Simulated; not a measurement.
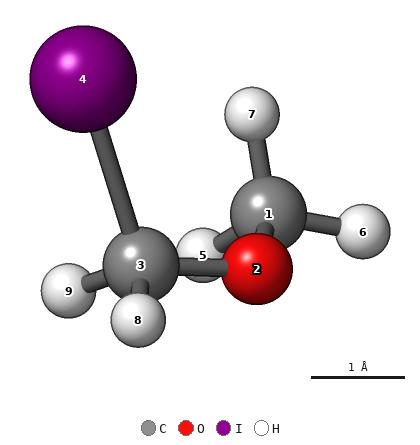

The structure as given in the input (ball-and-stick view, seen at a tilt; atoms are numbered from 1 in the order of the input). Bond lengths as drawn: C–H 1.09 to 1.10 Å, C–I 2.21 Å and C–O 1.35 to 1.41 Å.

# Molecular dynamics, with input and output: C2H5IO (part 1 of 3)

System: C2H5IO, SMILES COCI.
Method: RKS r2SCAN-rvv10/def2-SVP.

The geometry comes from this level: PBE0-D4/def2-TZVP. Figures and captions count atoms from 1; the log counts them from 0 in places.

**The input**
```yaml
crystal:
  periodic: [false, false, false]
  atoms:
    - {symbol: C, position_ang: [0.430707, 0.548448, -0.996607]}
    - {symbol: O, position_ang: [0.547365, 0.531096, 0.409431]}
    - {symbol: C, position_ang: [-0.082316, -0.501988, 1.017891]}
    - {symbol: I, position_ang: [-2.286272, -0.331419, 1.017997]}
    - {symbol: H, position_ang: [0.775074, -0.398219, -1.429139]}
    - {symbol: H, position_ang: [1.054927, 1.363971, -1.356477]}
    - {symbol: H, position_ang: [-0.610036, 0.720773, -1.291179]}
    - {symbol: H, position_ang: [0.173246, -0.510086, 2.072492]}
    - {symbol: H, position_ang: [0.085705, -1.468876, 0.538491]}
basis:
  gaussian: {orbitals: def2-SVP}
hamiltonian: {xc: {name: r2SCAN}, dispersion: rvv10}
md: {timestep: 1 fs, n_steps: 50, ensemble: nvt_nose_hoover, temperature: 700, initial_velocities: maxwell_boltzmann, seed: 688}
```

Hardware: 4 threads of Arm Neoverse V1, 23 GiB of memory available, shared host.

Launch command:
```bash
dft run in.yaml --threads 4 --pin off --events-out ev --progress --plain --max-ram 10444MiB
```

**Log**
```
Functional definition: r2SCAN+rVV10
  name "r2SCAN+rVV10"
  cite "Furness, Kaplan, Ning, Perdew & Sun, J. Phys. Chem. Lett. 11, 8208 (2020) doi:10.1021/acs.jpclett.0c02405"
  cite "Furness, Kaplan, Ning, Perdew & Sun, J. Phys. Chem. Lett. 11, 9248 (2020) doi:10.1021/acs.jpclett.0c03077"
  cite "Vydrov & Van Voorhis, J. Chem. Phys. 133, 244103 (2010) doi:10.1063/1.3521275"
  cite "Sabatini, Gorni & de Gironcoli, Phys. Rev. B 87, 041108(R) (2013) doi:10.1103/PhysRevB.87.041108"
  cite "Ning et al., Phys. Rev. B 106, 075422 (2022) doi:10.1103/PhysRevB.106.075422"
  parent "r2scan"
  parameter k0 = 0.174
  parameter k1 = 0.065
  parameter a1 = 4.9479
  exchange = r2scan_x(k0 = k0, k1 = k1, a1 = a1)
  correlation = r2scan_c + rvv10(11.95, 0.0093)
1065 factors; their error is unknown
mean field evaluation 1: about -12293.4847 eV, gradient 4.5e1 eV
mean field evaluation 2: about -12283.8945 eV, gradient 7.5e1 eV
mean field evaluation 4: about -12298.4740 eV, gradient 4.3e0 eV
mean field evaluation 8: about -12298.5203 eV, gradient 1.4e-1 eV
mean field evaluation 16: about -12298.4886 eV, gradient 3.6e-5 eV
mean field -12298.48855840 eV, -451.9611183061 hartree, gradient 3.6e-5 eV, S^2 0.000000; 0 other end points of the search recorded, 0 dependent functions left out
the calculation of the forces begins
reference -12298.48856679 eV, -451.9611186145 hartree; 25, 25 occupied and 68, 68 virtual orbitals, 1065 factors
md step     0: t =     0.00 fs  T =   700.0 K  F+E_penalty+E_count = -12298.48855840 eV  E_kin = 0.633374 eV  conserved = -12297.85518440 eV  (27 SCF iters)
these checks for a lower state are left out or cut short: starts, cluster_reference, orbital_swaps, neighbouring_geometries, increment
1065 factors; their error is unknown
mean field -12298.44862992 eV, -451.9596509617 hartree, gradient 2.1e-5 eV, S^2 0.000000; 0 other end points of the search recorded, 0 dependent functions left out
the calculation of the forces begins
reference -12298.44863830 eV, -451.9596512697 hartree; 25, 25 occupied and 68, 68 virtual orbitals, 1065 factors
md step     1: t =     1.00 fs  T =   659.1 K  F+E_penalty+E_count = -12298.44862992 eV  E_kin = 0.596327 eV  conserved = -12297.85230390 eV  (29 SCF iters)
[... from here on the SCF iterations and repeated set-up lines of each step are left out, up to the last step ...]
md step     2: t =     2.00 fs  T =   581.4 K  F+E_penalty+E_count = -12298.37494654 eV  E_kin = 0.526022 eV  conserved = -12297.84893312 eV  (30 SCF iters)
md step     3: t =     3.00 fs  T =   515.9 K  F+E_penalty+E_count = -12298.31600081 eV  E_kin = 0.466810 eV  conserved = -12297.84922327 eV  (29 SCF iters)
md step     4: t =     4.00 fs  T =   463.0 K  F+E_penalty+E_count = -12298.26998796 eV  E_kin = 0.418918 eV  conserved = -12297.85114583 eV  (29 SCF iters)
md step     5: t =     5.00 fs  T =   396.2 K  F+E_penalty+E_count = -12298.20965709 eV  E_kin = 0.358499 eV  conserved = -12297.85129938 eV  (31 SCF iters)
md step     6: t =     6.00 fs  T =   312.3 K  F+E_penalty+E_count = -12298.13175322 eV  E_kin = 0.282545 eV  conserved = -12297.84943020 eV  (30 SCF iters)
md step     7: t =     7.00 fs  T =   241.1 K  F+E_penalty+E_count = -12298.06480012 eV  E_kin = 0.218176 eV  conserved = -12297.84693703 eV  (28 SCF iters)
md step     8: t =     8.00 fs  T =   221.4 K  F+E_penalty+E_count = -12298.04634652 eV  E_kin = 0.200371 eV  conserved = -12297.84639234 eV  (30 SCF iters)
md step     9: t =     9.00 fs  T =   258.8 K  F+E_penalty+E_count = -12298.08299511 eV  E_kin = 0.234172 eV  conserved = -12297.84937721 eV  (30 SCF iters)
md step    10: t =    10.00 fs  T =   308.4 K  F+E_penalty+E_count = -12298.13084232 eV  E_kin = 0.279039 eV  conserved = -12297.85255294 eV  (30 SCF iters)
md step    11: t =    11.00 fs  T =   324.8 K  F+E_penalty+E_count = -12298.14444270 eV  E_kin = 0.293842 eV  conserved = -12297.85159945 eV  (29 SCF iters)
md step    12: t =    12.00 fs  T =   320.9 K  F+E_penalty+E_count = -12298.13718172 eV  E_kin = 0.290368 eV  conserved = -12297.84809923 eV  (30 SCF iters)
md step    13: t =    13.00 fs  T =   344.4 K  F+E_penalty+E_count = -12298.15776435 eV  E_kin = 0.311630 eV  conserved = -12297.84774738 eV  (30 SCF iters)
md step    14: t =    14.00 fs  T =   400.7 K  F+E_penalty+E_count = -12298.21155798 eV  E_kin = 0.362540 eV  conserved = -12297.85103332 eV  (30 SCF iters)
md step    15: t =    15.00 fs  T =   443.9 K  F+E_penalty+E_count = -12298.25232167 eV  E_kin = 0.401673 eV  conserved = -12297.85315292 eV  (30 SCF iters)
md step    16: t =    16.00 fs  T =   441.1 K  F+E_penalty+E_count = -12298.24806509 eV  E_kin = 0.399091 eV  conserved = -12297.85202073 eV  (30 SCF iters)
md step    17: t =    17.00 fs  T =   408.5 K  F+E_penalty+E_count = -12298.21521516 eV  E_kin = 0.369663 eV  conserved = -12297.84914913 eV  (30 SCF iters)
md step    18: t =    18.00 fs  T =   391.3 K  F+E_penalty+E_count = -12298.19736254 eV  E_kin = 0.354067 eV  conserved = -12297.84744091 eV  (29 SCF iters)
md step    19: t =    19.00 fs  T =   414.4 K  F+E_penalty+E_count = -12298.21944540 eV  E_kin = 0.374938 eV  conserved = -12297.84923866 eV  (30 SCF iters)
md step    20: t =    20.00 fs  T =   449.5 K  F+E_penalty+E_count = -12298.25430851 eV  E_kin = 0.406733 eV  conserved = -12297.85296822 eV  (29 SCF iters)
md step    21: t =    21.00 fs  T =   441.4 K  F+E_penalty+E_count = -12298.24746997 eV  E_kin = 0.399360 eV  conserved = -12297.85421581 eV  (30 SCF iters)
md step    22: t =    22.00 fs  T =   373.7 K  F+E_penalty+E_count = -12298.18229929 eV  E_kin = 0.338114 eV  conserved = -12297.85097071 eV  (30 SCF iters)
md step    23: t =    23.00 fs  T =   296.8 K  F+E_penalty+E_count = -12298.10806521 eV  E_kin = 0.268591 eV  conserved = -12297.84684910 eV  (28 SCF iters)
md step    24: t =    24.00 fs  T =   271.2 K  F+E_penalty+E_count = -12298.08486859 eV  E_kin = 0.245377 eV  conserved = -12297.84739590 eV  (28 SCF iters)
md step    25: t =    25.00 fs  T =   290.3 K  F+E_penalty+E_count = -12298.10568094 eV  E_kin = 0.262714 eV  conserved = -12297.85142812 eV  (31 SCF iters)
md step    26: t =    26.00 fs  T =   295.9 K  F+E_penalty+E_count = -12298.11196798 eV  E_kin = 0.267769 eV  conserved = -12297.85327274 eV  (31 SCF iters)
md step    27: t =    27.00 fs  T =   257.8 K  F+E_penalty+E_count = -12298.07464010 eV  E_kin = 0.233260 eV  conserved = -12297.85106271 eV  (29 SCF iters)
md step    28: t =    28.00 fs  T =   207.9 K  F+E_penalty+E_count = -12298.02536751 eV  E_kin = 0.188128 eV  conserved = -12297.84746284 eV  (30 SCF iters)
md step    29: t =    29.00 fs  T =   200.1 K  F+E_penalty+E_count = -12298.01698102 eV  E_kin = 0.181014 eV  conserved = -12297.84669076 eV  (30 SCF iters)
md step    30: t =    30.00 fs  T =   245.6 K  F+E_penalty+E_count = -12298.06063282 eV  E_kin = 0.222249 eV  conserved = -12297.84968479 eV  (30 SCF iters)
md step    31: t =    31.00 fs  T =   299.8 K  F+E_penalty+E_count = -12298.11205958 eV  E_kin = 0.271283 eV  conserved = -12297.85281883 eV  (30 SCF iters)
md step    32: t =    32.00 fs  T =   314.8 K  F+E_penalty+E_count = -12298.12441294 eV  E_kin = 0.284803 eV  conserved = -12297.85252077 eV  (29 SCF iters)
md step    33: t =    33.00 fs  T =   296.0 K  F+E_penalty+E_count = -12298.10279345 eV  E_kin = 0.267829 eV  conserved = -12297.84877110 eV  (31 SCF iters)
md step    34: t =    34.00 fs  T =   298.9 K  F+E_penalty+E_count = -12298.10213934 eV  E_kin = 0.270490 eV  conserved = -12297.84636156 eV  (30 SCF iters)
md step    35: t =    35.00 fs  T =   356.4 K  F+E_penalty+E_count = -12298.15602151 eV  E_kin = 0.322458 eV  conserved = -12297.84931129 eV  (29 SCF iters)
md step    36: t =    36.00 fs  T =   426.3 K  F+E_penalty+E_count = -12298.22225022 eV  E_kin = 0.385716 eV  conserved = -12297.85355725 eV  (30 SCF iters)
md step    37: t =    37.00 fs  T =   446.4 K  F+E_penalty+E_count = -12298.23887043 eV  E_kin = 0.403877 eV  conserved = -12297.85347242 eV  (30 SCF iters)
md step    38: t =    38.00 fs  T =   414.9 K  F+E_penalty+E_count = -12298.20521381 eV  E_kin = 0.375447 eV  conserved = -12297.84971698 eV  (29 SCF iters)
md step    39: t =    39.00 fs  T =   386.0 K  F+E_penalty+E_count = -12298.17509014 eV  E_kin = 0.349221 eV  conserved = -12297.84722008 eV  (30 SCF iters)
md step    40: t =    40.00 fs  T =   397.2 K  F+E_penalty+E_count = -12298.18529453 eV  E_kin = 0.359368 eV  conserved = -12297.84868338 eV  (30 SCF iters)
md step    41: t =    41.00 fs  T =   428.0 K  F+E_penalty+E_count = -12298.21479120 eV  E_kin = 0.387223 eV  conserved = -12297.85184339 eV  (30 SCF iters)
md step    42: t =    42.00 fs  T =   428.9 K  F+E_penalty+E_count = -12298.21562807 eV  E_kin = 0.388097 eV  conserved = -12297.85341850 eV  (30 SCF iters)
md step    43: t =    43.00 fs  T =   375.9 K  F+E_penalty+E_count = -12298.16433835 eV  E_kin = 0.340118 eV  conserved = -12297.85165550 eV  (30 SCF iters)
md step    44: t =    44.00 fs  T =   298.8 K  F+E_penalty+E_count = -12298.08927567 eV  E_kin = 0.270356 eV  conserved = -12297.84768467 eV  (30 SCF iters)
md step    45: t =    45.00 fs  T =   257.0 K  F+E_penalty+E_count = -12298.04911010 eV  E_kin = 0.232578 eV  conserved = -12297.84642480 eV  (30 SCF iters)
md step    46: t =    46.00 fs  T =   267.7 K  F+E_penalty+E_count = -12298.06119924 eV  E_kin = 0.242217 eV  conserved = -12297.84997329 eV  (30 SCF iters)
md step    47: t =    47.00 fs  T =   281.2 K  F+E_penalty+E_count = -12298.07504242 eV  E_kin = 0.254429 eV  conserved = -12297.85278777 eV  (31 SCF iters)
md step    48: t =    48.00 fs  T =   256.7 K  F+E_penalty+E_count = -12298.04947075 eV  E_kin = 0.232282 eV  conserved = -12297.85055617 eV  (31 SCF iters)
md step    49: t =    49.00 fs  T =   224.1 K  F+E_penalty+E_count = -12298.01485556 eV  E_kin = 0.202814 eV  conserved = -12297.84650609 eV  (31 SCF iters)
these checks for a lower state are left out or cut short: starts, cluster_reference, orbital_swaps, neighbouring_geometries, increment
1065 factors; their error is unknown
mean field -12298.02913537 eV, -451.9442348214 hartree, gradient 2.1e-5 eV, S^2 0.000000; 0 other end points of the search recorded, 0 dependent functions left out
the calculation of the forces begins
reference -12298.02914378 eV, -451.9442351303 hartree; 25, 25 occupied and 68, 68 virtual orbitals, 1065 factors
1065 factors; their error is unknown
mean field evaluation 416: about -12298.0610 eV, gradient 1.2e-1 eV
mean field -12298.02913537 eV, -451.9442348214 hartree, gradient 2.1e-5 eV, S^2 0.000000; 1 other end points of the search recorded, 0 dependent functions left out
the calculation of the forces begins
reference -12298.02914378 eV, -451.9442351303 hartree; 25, 25 occupied and 68, 68 virtual orbitals, 1065 factors
md step    50: t =    50.00 fs  T =   241.8 K  F+E_penalty+E_count = -12298.02913537 eV  E_kin = 0.218756 eV  conserved = -12297.84593853 eV  (28 SCF iters)
```

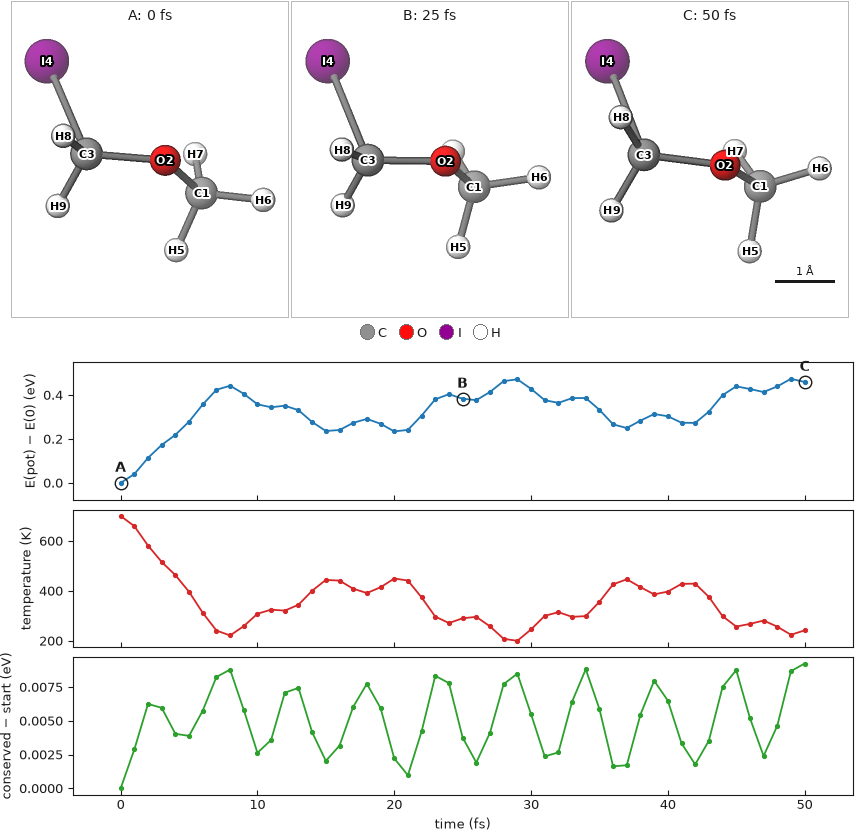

Frames of the molecular dynamics (ball-and-stick, seen at a tilt) above the curves, on which the letters mark them. The trajectory kept here has 51 frames over 50 fs. The temperature starts at 700 K, ranges from 200 to 700 K and averages 315 K over the second half. The potential energy ends 0.459 eV above its first value. The conserved quantity stays within 0.0092 eV. After an unweighted best fit of the last frame on the first, the root-mean-square displacement is 0.23 Å.

```
Total energy: -12298.02914378 eV, -451.9442351303 hartree
Atom 0 at     0.300565     0.579132    -0.989880 Å, force    -0.548106    -2.215014     0.182613 eV/Å
Atom 1 at     0.632475     0.476577     0.401584 Å, force    -1.226774    -0.971591     0.879963 eV/Å
Atom 2 at    -0.011707    -0.539408     1.118859 Å, force     0.036360     0.565283    -1.697037 eV/Å
Atom 3 at    -2.285279    -0.325043     1.005622 Å, force    -0.178313    -0.281335    -0.200644 eV/Å
Atom 4 at     0.822101    -0.244283    -1.605999 Å, force    -0.402805     1.223443     0.615815 eV/Å
Atom 5 at     0.539446     1.586608    -1.240562 Å, force     0.682040     0.915821    -0.705254 eV/Å
Atom 6 at    -0.815882     0.458377    -1.159363 Å, force     0.878018     0.035973     0.333837 eV/Å
Atom 7 at    -0.092215    -0.378073     2.195223 Å, force     1.243785     0.013220     0.091398 eV/Å
Atom 8 at     0.258967    -1.572158     0.744210 Å, force    -0.484205     0.714201     0.499308 eV/Å
Dipole moment:     0.333752    -0.105963    -0.209228 e Å
```

**Trajectory as extended XYZ (Å, eV, eV/Å), 51 frames, from step=0 to step=50**
```
9
Properties=species:S:1:pos:R:3:forces:R:3 step=0 time_fs=0.0 energy=-12298.48856 temperature=700.0
C     0.4307    0.5484   -0.9966    0.0740   0.0259   0.2084
O     0.5474    0.5311    0.4094    0.0258   0.0141   0.1137
C    -0.0823   -0.5020    1.0179    0.2855   0.3049  -0.1529
I    -2.2863   -0.3314    1.0180   -0.5136   0.0231   0.0144
H     0.7751   -0.3982   -1.4291    0.0948  -0.2815  -0.1575
H     1.0549    1.3640   -1.3565    0.1745   0.2387  -0.1329
H    -0.6100    0.7208   -1.2912   -0.3104   0.0524  -0.1056
H     0.1732   -0.5101    2.0725    0.1041  -0.0181   0.3692
H     0.0857   -1.4689    0.5385    0.0653  -0.3595  -0.1567
9
Properties=species:S:1:pos:R:3:forces:R:3 step=1 time_fs=1.0 energy=-12298.44863 temperature=659.1
C     0.4227    0.5443   -1.0047    0.6176   1.1978   0.9262
O     0.5510    0.5340    0.4224   -0.1062   0.0363  -0.6207
C    -0.0776   -0.5100    1.0116    0.3872   0.6545   0.3940
I    -2.2864   -0.3308    1.0174   -0.4108  -0.0578  -0.0302
H     0.7552   -0.3967   -1.4005    0.4469  -0.8641  -0.5566
H     1.0365    1.3937   -1.3750   -0.1949  -0.4588   0.1078
H    -0.6125    0.6995   -1.2816   -0.7227   0.1377  -0.1791
H     0.1723   -0.4972    2.0716    0.0187  -0.1093   0.2732
H     0.1294   -1.4744    0.5553   -0.0358  -0.5363  -0.3146
9
Properties=species:S:1:pos:R:3:forces:R:3 step=2 time_fs=2.0 energy=-12298.37495 temperature=581.4
C     0.4151    0.5410   -1.0120    0.8803   1.9322   1.3895
O     0.5545    0.5369    0.4350   -0.2312   0.0409  -1.2676
C    -0.0726   -0.5174    1.0055    0.5272   0.7655   0.8857
I    -2.2866   -0.3301    1.0169   -0.3118  -0.1319  -0.0712
H     0.7396   -0.4035   -1.3772    0.6605  -1.1247  -0.7797
H     1.0162    1.4191   -1.3925   -0.4164  -0.9815   0.2798
H    -0.6219    0.6795   -1.2737   -0.8682   0.1740  -0.1803
H     0.1715   -0.4853    2.0732   -0.0749  -0.2056   0.0930
H     0.1728   -1.4850    0.5692   -0.1655  -0.4689  -0.3492
9
Properties=species:S:1:pos:R:3:forces:R:3 step=3 time_fs=3.0 energy=-12298.31600 temperature=515.9
C     0.4082    0.5394   -1.0183    0.8180   1.8993   1.5685
O     0.5579    0.5399    0.4468   -0.3439   0.0230  -1.8182
C    -0.0671   -0.5243    1.0002    0.6966   0.6660   1.2491
I    -2.2868   -0.3295    1.0163   -0.2192  -0.1978  -0.1070
H     0.7303   -0.4210   -1.3613    0.6505  -0.8353  -0.7656
H     0.9919    1.4350   -1.4072   -0.4497  -1.2243   0.3523
H    -0.6396    0.6612   -1.2675   -0.6641   0.1551  -0.1037
H     0.1701   -0.4754    2.0758   -0.1516  -0.2992  -0.0896
H     0.2147   -1.5001    0.5796   -0.3366  -0.1868  -0.2858
9
Properties=species:S:1:pos:R:3:forces:R:3 step=4 time_fs=4.0 energy=-12298.26999 temperature=463.0
C     0.4020    0.5392   -1.0232    0.4813   1.1723   1.5914
O     0.5611    0.5429    0.4576   -0.4410  -0.0200  -2.2699
C    -0.0611   -0.5306    0.9959    0.8580   0.4755   1.4670
I    -2.2870   -0.3289    1.0158   -0.1348  -0.2552  -0.1365
H     0.7273   -0.4466   -1.3528    0.4652  -0.1259  -0.5914
H     0.9633    1.4392   -1.4187   -0.3031  -1.1561   0.3171
H    -0.6637    0.6444   -1.2623   -0.2051   0.1050   0.0166
H     0.1671   -0.4683    2.0775   -0.1938  -0.3786  -0.2072
H     0.2532   -1.5170    0.5874   -0.5266   0.1829  -0.1871
```

Cost: the run behind this (9 atoms in its input) took 2.5 min on 4 threads of Arm Neoverse V1. The machine was shared, and the program was a development build.
